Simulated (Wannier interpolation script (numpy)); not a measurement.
# Where the Berry curvature of InP sits

InP (space group F4̄3m, No. 216), a = 5.861 Å. The curvature comes from a PBE run with spin–orbit coupling in Quantum ESPRESSO, interpolated by Wannier functions on 4 × 4 × 4 k-points. The map shows the x component of the Berry curvature of the filled states on the plane through Γ at right angles to [1 0 1], over one repeat of the reciprocal lattice. x, y and z run along the cube edges.

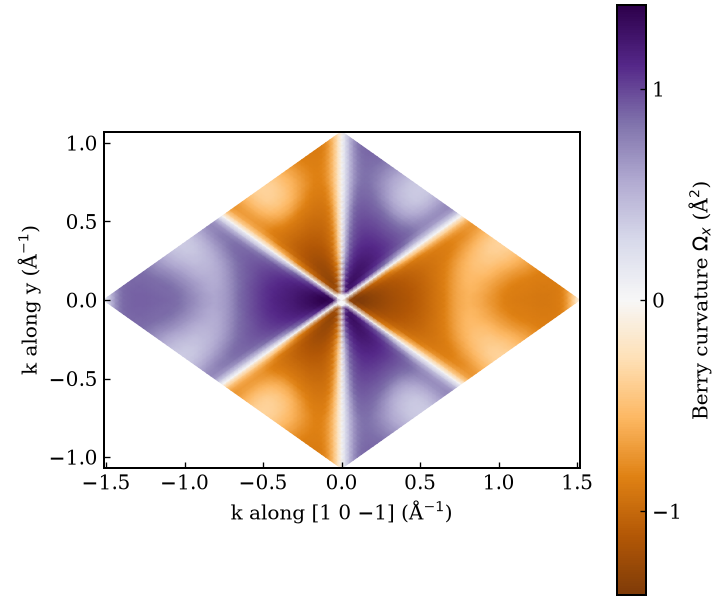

Half of the total size of the curvature sits on 27 % of the points. Sampled on 61 × 61 points, the values run from −3.3 to 3.3 Å², and the colour scale is logarithmic away from zero. The points lie 0.031 Å⁻¹ apart; finer structure doesn't show, so thin lines can break up into dashes, and the extremes depend on the spacing. The crystal isn't magnetic, so the curvature at −k is the negative of that at k and the sum over the zone vanishes: there is no anomalous Hall effect.

Values given without a source come from calculations.

Measured cost of this study's runs, whether or not they are used above (PBE, spin-orbit, InP, 2 atoms, cutoff 816.3 eV), on shared hosts:

| program | run | k-mesh | hardware | wall time |
| --- | --- | --- | --- | --- |
| Quantum ESPRESSO's pw.x | SCF | 6×6×6 | 2 MPI ranks of Arm Neoverse V1 | 25 s |
| Quantum ESPRESSO's pw.x | states at fixed density | 4×4×4 | 2 MPI ranks of Arm Neoverse V1 | 2.3 min |
| Wannier interpolation script | sums over meshes up to 92×92×92 | 4×4×4 | 2 threads of Arm Neoverse V1 | 18 s |

Each time is that of one step. Some steps read the files of earlier runs, which need not all be listed here.
